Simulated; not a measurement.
# Magnetic state of CsEuCl3 from several starts

A self-consistent run ends on one state, which hangs on the start. Several orders of CsEuCl3 are therefore started and their energies compared.

Program: an electronic-structure code. Level of theory: PBE with U = 6 eV on Eu f; plane-wave spin-polarised DFT, collinear, default PAW files, self-consistent single point. Results are calculated unless marked as measured.

### 1. The structure

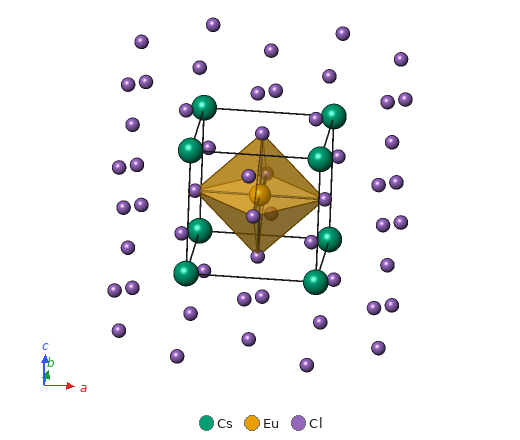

The cell as given, slightly off an axis (caesium teal, europium orange, chlorine purple). Some periodic images of atoms are drawn too.

As a file:

```cif
data_structure
_symmetry_space_group_name_H-M 'P 1'
_symmetry_Int_Tables_number 1
_cell_length_a 5.6331
_cell_length_b 5.6331
_cell_length_c 5.6331
_cell_angle_alpha 90.000
_cell_angle_beta 90.000
_cell_angle_gamma 90.000
_cell_volume 178.75
loop_
_atom_site_label
_atom_site_type_symbol
_atom_site_fract_x
_atom_site_fract_y
_atom_site_fract_z
_atom_site_occupancy
Cs1 Cs 0.00000 0.00000 0.00000 1
Eu2 Eu 0.50000 0.50000 0.50000 1
Cl3 Cl 0.50000 0.50000 0.00000 1
Cl4 Cl 0.50000 0.00000 0.50000 1
Cl5 Cl 0.00000 0.50000 0.50000 1
```

### 2. Run 1 (ferro +)

A self-consistent run from these starting moments shows which magnetic state they lead to.

All moments start parallel, the simplest order.

The input, input.yaml:

```yaml
crystal:
  lattice:
    - [5.6331400167, 0.0, 0.0]
    - [0.0, 5.6331400167, 0.0]
    - [0.0, 0.0, 5.6331400167]
  atoms:
    - { symbol: Cs, position: [0.0, 0.0, 0.0] }
    - { symbol: Eu, position: [0.5, 0.5, 0.5], spin: 7.0 }
    - { symbol: Cl, position: [0.5, 0.5, 0.0] }
    - { symbol: Cl, position: [0.5, 0.0, 0.5] }
    - { symbol: Cl, position: [0.0, 0.5, 0.5] }
magnetization:
  spin_polarized: true
kpoints:
  mp_grid: { grid: [4, 4, 4] }
hamiltonian:
  xc: pbe
  hubbard:
    sites: [{ species: Eu, l: f, u_eff: 6.0 }]
    projectors: ortho-atomic
scf:
  occupations: { method: fermi_dirac, width: 0.1 }
  lower_state_search: "off"
checkpoint:
  write: ground.run
  compress: false
  write_wavefunctions: false
  write_every: 100000
```

Launch:

```
$ dft run input.yaml --threads 4 --pin off --max-ram 8192MiB --backend cpu --events-out ev --progress --plain --runs-dir out
```

Numbers of over 12 decimals in the logs are rounded to 6 here.

The program printed:

```text
Engine: dft, aarch64-unknown-linux-gnu
Pseudopotentials: kind: paw
Pseudopotential: Cs, paw, valence charge 9, recommended cutoff 420 eV (normal), Cs.paw
Pseudopotential: Eu, paw, valence charge 17, recommended cutoff 420 eV (normal), Eu.paw
Pseudopotential: Cl, paw, valence charge 7, recommended cutoff 420 eV (normal), Cl.paw
Functional definition: PBE
  parameter kappa = 0.804
  parameter beta = 0.066725
  exchange = pbe_x(kappa = kappa, mu = beta*pi^2/3)
  correlation = pbe_c(beta = beta)
Crystal: 5 atoms, lattice volume = 178.752 Å³
Basis set: ecut = 420 eV, 3431 PW (Γ)
Bands: 33, of which v1, the nominal top of the filled ones, is band 24 counted from 1 (23 counted from 0)
Symmetry: 48 space group operations
Space group: Pm-3m (ITA 221), of the structure as read, at distance tolerance 5.6e-5 Å
Magnetic group: BNS 221.92 (UNI 1594), of the structure as read, at distance tolerance 5.6e-5 Å
k-points: 10 of 64
Non-local potential: Cs, projectors of the file, l = 0: 3, l = 1: 2, l = 2: 2, l = 3: 2
Non-local potential: Eu, projectors of the file, l = 0: 3, l = 1: 2, l = 2: 2, l = 3: 3
Non-local potential: Cl, projectors of the file, l = 0: 2, l = 1: 2, l = 2: 2
PAW form: soft (Blöchl's): semilocal exchange-correlation on the pseudo side does not see the compensation charge
PAW one-centre angular grid: Cs, 194 points (default); XC on 64 Gauss nodes
PAW one-centre angular grid: Eu, 590 points (default); XC on 64 Gauss nodes
PAW one-centre angular grid: Cl, 110 points (default); XC on 64 Gauss nodes
Initial density: superposition of atomic densities (chi_scale 0.1, normalization cell, long waves kept (reshape's long-wave potential 0.01 eV rms))
Starting moments: Σ|m| = 7 μB on 1 of 5 sites
Initial wavefunctions: pseudopotential atomic-orbital guess
Functional: x = pbe(κ = 0.804, μ = 0.219515), c = pbe(β = 0.066725)
SCF iter   1: F=—  HF=-17686.049266 eV  |F-HF|=—  |Δ(HF+E_count)|=         —  Δρ=1.59e-1 (↑1.59e-1 ↓1.15e-1)  dr2=5.27e0  dr2_m=3.04e1  M=7.000 μB ∫|m|=7.317 μB  β_m=1.00  ethr=3.10e-3  ⟨swp⟩=9.1  Hψ=3284  notcnv=0
preconditioner: auto → Resta (q_TF=auto, 2.184 Å⁻¹)  ε∞=3.4  [insulator: Δε(μ)=4.003 eV  Ē_g=11.257 eV  σ=0.100 eV  W_gap=1.00  n_scr=26 (ndim 8)  ℏωp=17.6 eV  f_vac=0.011  D(μ)=0.00/eV (n_scr^D=0)  ε∞_Penn≈3.4]
spin=Collinear: Resta preconditioning applied to the charge; magnetization (m = ρ↑ − ρ↓) channel mixes plain (no charge-response kernel on spin).
SCF iter   2: F=—  HF=-17678.217313 eV  |F-HF|=—  |Δ(HF+E_count)|=    7.83e0  Δρ=2.93e-2 (↑2.93e-2 ↓1.41e-2)  dr2=1.53e0  dr2_m=6.29e-1  M=7.000 μB ∫|m|=7.168 μB  β_m=1.00  ethr=3.10e-3  ⟨swp⟩=3.5  Hψ=1795  notcnv=0  defer=39
SCF iter   3: F=—  HF=-17681.353324 eV  |F-HF|=—  |Δ(HF+E_count)|=    3.14e0  Δρ=5.96e-3 (↑5.96e-3 ↓4.16e-3)  dr2=3.29e-1  dr2_m=7.35e-3  M=7.000 μB ∫|m|=7.113 μB  β_m=1.00  ethr=3.10e-3  ⟨swp⟩=3.5  Hψ=1492  notcnv=0  defer=39
SCF iter   4: F=—  HF=-17683.194553 eV  |F-HF|=—  |Δ(HF+E_count)|=    1.84e0  Δρ=4.10e-3 (↑4.10e-3 ↓2.25e-3)  dr2=5.61e-2  dr2_m=6.23e-3  M=7.000 μB ∫|m|=7.099 μB  β_m=0.30  ethr=7.00e-4  ⟨swp⟩=3.8  Hψ=1620  notcnv=0  defer=40
SCF iter   5: F=—  HF=-17685.436628 eV  |F-HF|=—  |Δ(HF+E_count)|=    2.24e0  Δρ=3.44e-3 (↑1.43e-3 ↓3.44e-3)  dr2=2.72e-2  dr2_m=2.97e-3  M=7.000 μB ∫|m|=7.095 μB  β_m=1.00  ethr=1.19e-4  ⟨swp⟩=2.8  Hψ=1371  notcnv=0  defer=38
SCF iter   6: F=—  HF=-17686.146486 eV  |F-HF|=—  |Δ(HF+E_count)|=   7.10e-1  Δρ=2.26e-3 (↑2.26e-3 ↓1.07e-3)  dr2=3.78e-3  dr2_m=4.17e-3  M=7.000 μB ∫|m|=7.087 μB  β_m=0.30  ethr=5.78e-5  ⟨swp⟩=2.5  Hψ=1358  notcnv=0  defer=38
SCF iter   7: F=—  HF=-17686.502986 eV  |F-HF|=—  |Δ(HF+E_count)|=   3.57e-1  Δρ=1.39e-3 (↑9.40e-4 ↓1.39e-3)  dr2=5.13e-4  dr2_m=2.12e-3  M=7.000 μB ∫|m|=7.087 μB  β_m=1.00  ethr=8.04e-6  ⟨swp⟩=2.0  Hψ=1119  notcnv=0  defer=38
SCF iter   8: F=—  HF=-17686.677523 eV  |F-HF|=—  |Δ(HF+E_count)|=   1.75e-1  Δρ=6.45e-4 (↑6.45e-4 ↓4.38e-4)  dr2=1.61e-4  dr2_m=4.58e-4  M=7.000 μB ∫|m|=7.087 μB  β_m=0.30  ethr=1.09e-6  ⟨swp⟩=3.0  Hψ=1211  notcnv=0  defer=38
SCF iter   9: F=—  HF=-17686.749999 eV  |F-HF|=—  |Δ(HF+E_count)|=   7.25e-2  Δρ=5.71e-4 (↑2.51e-4 ↓5.71e-4)  dr2=3.55e-4  dr2_m=2.05e-4  M=7.000 μB ∫|m|=7.088 μB  β_m=0.30  ethr=3.42e-7  ⟨swp⟩=3.0  Hψ=1197  notcnv=0  defer=38
Mixer restart at iter 9: flushing history
spin-set hold released at iteration 9 (settled: charge residual and site-moment steps within their bounds): the magnetisation degrees of freedom join the quasi-Newton model from the next iteration; the mixer history was flushed
SCF iter  10: F=—  HF=-17686.784193 eV  |F-HF|=—  |Δ(HF+E_count)|=   3.42e-2  Δρ=5.40e-4 (↑3.24e-4 ↓5.40e-4)  dr2=8.35e-5  dr2_m=2.97e-4  M=7.000 μB ∫|m|=7.087 μB  β_m=0.62  ethr=3.42e-7  ⟨swp⟩=2.2  Hψ=1203  notcnv=0  defer=36
SCF iter  11: F=—  HF=-17686.818670 eV  |F-HF|=—  |Δ(HF+E_count)|=   3.45e-2  Δρ=2.34e-4 (↑1.28e-4 ↓2.34e-4)  dr2=2.05e-5  dr2_m=5.23e-5  M=7.000 μB ∫|m|=7.086 μB  β_m=0.66  ethr=1.78e-7  ⟨swp⟩=3.0  Hψ=1397  notcnv=0  defer=36
SCF iter  12: F=—  HF=-17686.818788 eV  |F-HF|=—  |Δ(HF+E_count)|=   1.18e-4  Δρ=1.90e-4 (↑1.90e-4 ↓7.27e-5)  dr2=2.00e-5  dr2_m=2.82e-5  M=7.000 μB ∫|m|=7.086 μB  β_m=0.68  ethr=4.36e-8  ⟨swp⟩=2.5  Hψ=1113  notcnv=0  defer=36
SCF iter  13: F=—  HF=-17686.818782 eV  |F-HF|=—  |Δ(HF+E_count)|=   5.93e-6  Δρ=3.84e-5 (↑3.84e-5 ↓3.15e-5)  dr2=1.09e-7  dr2_m=1.99e-6  M=7.000 μB ∫|m|=7.086 μB  β_m=0.84  ethr=4.25e-8  ⟨swp⟩=2.0  Hψ=974  notcnv=0  defer=36
SCF iter  14: F=-17686.818783 eV  HF=-17686.818782 eV  |F-HF|=3.04e-8  |Δ(HF+E_count)|=   6.76e-7  Δρ=8.13e-6 (↑8.13e-6 ↓7.01e-6)  dr2=3.31e-9  dr2_m=9.36e-8  M=7.000 μB ∫|m|=7.086 μB  ethr=2.13e-10  ⟨swp⟩=14.8  Hψ=3660  notcnv=0
SCF 1 converged in 14 iterations: F = -17686.818783 eV  dr2 = 3.31e-9
  greatest PAW one-centre occupation: 1.000 electrons in one spin orbital (limit 2), on the Eu atom at site 1 (counted from 0), in its partial waves of l = 0
SCF converged after 14 iterations
Magnetization: 7.0000 μB (27.0000 up, 20.0000 down)
Absolute magnetization: 7.0858 μB (∫|ρ↑−ρ↓|, with the PAW one-centre terms)
Spin contamination: 0.0063 ħ² per cell (⟨S²⟩ above its minimum at these occupations)
Per-site moments (μB) at R_I (Å): [(0.000856559, 1.643083), (6.853811, 1.161835), (-0.012047, 1.161835), (-0.012047, 1.161835), (-0.012047, 1.161835)]
Free energy (F): -17686.818783 eV
Harris-Foulkes:  -17686.818782 eV  (|F-HF|=3.04e-8)
Internal energy: -17686.818782 eV  (E = F + TS)
E sigma→0 (E₀):  -17686.818782 eV
Entropy (-TS):   -0.000000 eV (-0.000 meV/atom)
Fermi energy:    5.772875 eV
--- Per-component energies (eV) ---
  E_band       = -214.366659
  E_kinetic    = 976.543677
  E_local      = -3917.066023  (includes V_loc(G=0)·N_el)
  E_nonlocal   = 599.531602
  E_hartree    = 1542.232213
  E_xc         = -673.578808
  E_vxc        = -696.157095  (∫ρ·V_xc dr)
  E_hubbard    = 0.125958  (on-site DFT+U / exact-exchange correction)
  E_vhub       = -20.717540  (the Hubbard potential's part of the band-sum identity)
  E_paw        = -13438.245401  (= ΣΔE_a)
  E_vpaw       = -240.968115  (= ΣTr[D̂ρ^β])
  E_aug_tail   = 0.000266  (compensation charges beyond the density's cutoff)
  E_ewald      = -2776.362267
  E_smearing   = -0.000000  (= −TS)
  E_closure    = -0.000000  (closes the sum)
  Σ components = -17686.818783   (vs F -17686.818783, Δ=0.00e0)
Occupation matrices written to <dir>
```

Elapsed: 3.8 s, on 4 threads of Arm Neoverse V1, shared host; peak memory 0.58 GiB.

Site moment by atom:

| atom | site moment (μB) |
| --- | --- |
| Cs1 | 0.00 |
| Eu2 | 6.85 |
| Cl3 | -0.01 |
| Cl4 | -0.01 |
| Cl5 | -0.01 |

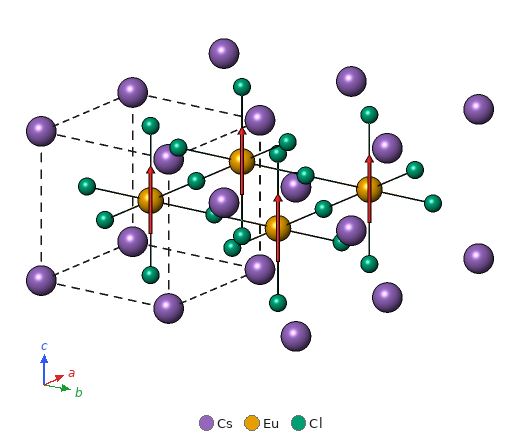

Site moment as arrows, the longest 6.85 μB. Up and down stand for the sign. Arrows give size and sign along the axis of quantisation, drawn up and down the page. 2×2×1 cells are drawn. Some periodic images of atoms are drawn too.

The run ends ferromagnetic, with moments up to 6.85 μB.

### 3. Run 2 (antiferro q=(1/2,1/2,1/2) +−)

Wavevectors q are in fractions of the reciprocal vectors of the first cell as typed.

Now an order with opposed moments, at the same cutoff and smearing.

The cell is doubled to 10 atoms to hold this order.

input.yaml, the sections that differ from step 2:

```yaml
crystal:
  lattice:
    - [11.2662800334, 0.0, 0.0]
    - [5.6331400167, 5.6331400167, 0.0]
    - [5.6331400167, 0.0, 5.6331400167]
  atoms:
    - { symbol: Cs, position: [0.0, 0.0, 0.0] }
    - { symbol: Cs, position: [0.5, 0.0, 0.0] }
    - { symbol: Eu, position: [0.75, 0.5, 0.5], spin: 7.0 }
    - { symbol: Eu, position: [0.25, 0.5, 0.5], spin: -7.0 }
    - { symbol: Cl, position: [0.0, 0.5, 0.0] }
    - { symbol: Cl, position: [0.5, 0.5, 0.0] }
    - { symbol: Cl, position: [0.0, 0.0, 0.5] }
    - { symbol: Cl, position: [0.5, 0.0, 0.5] }
    - { symbol: Cl, position: [0.5, 0.5, 0.5] }
    - { symbol: Cl, position: [0.0, 0.5, 0.5] }
kpoints:
  mp_grid: { grid: [2, 4, 4] }
# magnetization, hamiltonian, scf, checkpoint: as in step 2
```

The program printed:

```text
[...]
Crystal: 10 atoms, lattice volume = 357.505 Å³
Basis set: ecut = 420 eV, 6879 PW (Γ)
Bands: 65, of which v1, the nominal top of the filled ones, is band 47 counted from 1 (46 counted from 0)
Symmetry: 48 space group operations
[...]
k-points: 6 of 32
[...]
Starting moments: Σ|m| = 14 μB on 2 of 10 sites
Starting magnetic order: antiferromagnet; a translation exchanges its spin sublattices: spin-degenerate at every k-point
[...]
SCF iter   1: F=—  HF=-35372.149066 eV  |F-HF|=—  |Δ(HF+E_count)|=         —  Δρ=1.39e-1 (↑1.39e-1 ↓1.39e-1)  dr2=1.05e1  dr2_m=6.08e1  M=0.000 μB ∫|m|=14.619 μB  β_m=1.00  ethr=3.10e-3  ⟨swp⟩=13.5  Hψ=2346  notcnv=0
[...]
SCF iter   5: F=—  HF=-35370.893678 eV  |F-HF|=—  |Δ(HF+E_count)|=    3.54e0  Δρ=2.33e-3 (↑2.33e-3 ↓2.33e-3)  dr2=2.60e-2  dr2_m=9.79e-3  M=0.000 μB ∫|m|=14.197 μB  β_m=0.30  ethr=9.00e-5  ⟨swp⟩=2.7  Hψ=733  notcnv=0  defer=48
[...]
spin-set hold released at iteration 5 (site moments contracting): the magnetisation degrees of freedom join the quasi-Newton model from the next iteration; the mixer history was flushed
SCF iter   6: F=—  HF=-35372.137308 eV  |F-HF|=—  |Δ(HF+E_count)|=    1.24e0  Δρ=2.49e-3 (↑2.49e-3 ↓2.49e-3)  dr2=1.08e-2  dr2_m=1.70e-2  M=0.000 μB ∫|m|=14.187 μB  β_m=0.61  ethr=2.77e-5  ⟨swp⟩=2.0  Hψ=708  notcnv=0  defer=48
[...]
SCF iter  12: F=-35373.637523 eV  HF=-35373.637523 eV  |F-HF|=2.80e-8  |Δ(HF+E_count)|=   3.99e-7  Δρ=1.14e-6 (↑1.14e-6 ↓1.14e-6)  dr2=2.49e-8  dr2_m=8.92e-10  M=0.000 μB ∫|m|=14.170 μB  ethr=1.06e-10  ⟨swp⟩=3.5  Hψ=859  notcnv=0
SCF 1 converged in 12 iterations: F = -35373.637523 eV  dr2 = 2.49e-8
[...]
SCF converged after 12 iterations
Magnetization: 0.0000 μB (47.0000 up, 47.0000 down)
Absolute magnetization: 14.1702 μB (∫|ρ↑−ρ↓|, with the PAW one-centre terms)
[...]
Per-site moments (μB) at R_I (Å): [(-1.0413972925213843e-15, 1.643083), (1.0413972925213845e-15, 1.643083), (6.856130, 1.161835), (-6.856130, 1.161835), (2.073276647104816e-16, 1.161835), (-2.073276647104817e-16, 1.161835), (9.901495133640906e-17, 1.161835), (-9.901495133641005e-17, 1.161835), (6.3066544991912e-16, 1.161835), (-1.4961358206385177e-16, 1.161835)]
Free energy (F): -35373.637523 eV
[...]
Internal energy: -35373.637522 eV  (E = F + TS)
E sigma→0 (E₀):  -35373.637523 eV
Entropy (-TS):   -0.000000 eV (-0.000 meV/atom)
Fermi energy:    5.766446 eV
[...]
Occupation matrices written to <dir>
```

Wall time 4.8 s (4 threads); peak memory 1.2 GiB.

Site moment by atom:

| atom | site moment (μB) |
| --- | --- |
| Cs1 | 0.00 |
| Cs2 | 0.00 |
| Eu3 | 6.86 |
| Eu4 | -6.86 |
| Cl5 | 0.00 |
| Cl6 | 0.00 |
| Cl7 | 0.00 |
| Cl8 | 0.00 |
| Cl9 | 0.00 |
| Cl10 | 0.00 |

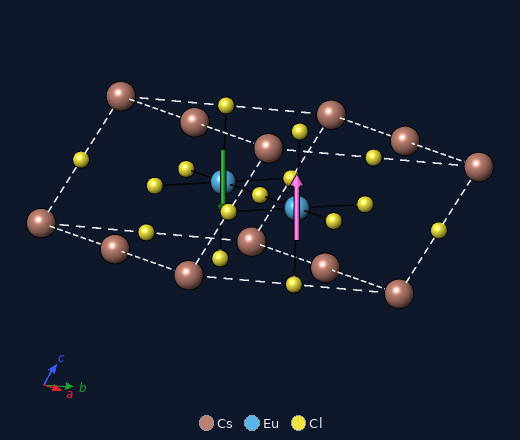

Site moment as arrows, the longest 6.86 μB. Up and down stand for the sign. Arrows give size and sign along the axis of quantisation, drawn up and down the page. The two directions have two colours. Some periodic images of atoms are drawn too.

The run ends antiferromagnetic, with moments up to 6.86 μB.

(Continued in part 2 of 2.)

[Logs and program files are shortened in this print: banners, set-up blocks, solver, clock and traceback lines can be left out without a mark of their own.]

[Logs are printed without paths, hosts, clocks, repeated set-up lines and the standing remarks that a program may print on its own settings, such as how far it seeks lower states.]

[Hosts, paths, dates, database ids (printed as entryN), source tags and the programs' standing remarks are cut or masked in the printed files.]

[Where a cell is said to come from a database of computed structures, the database is the Materials Project.]
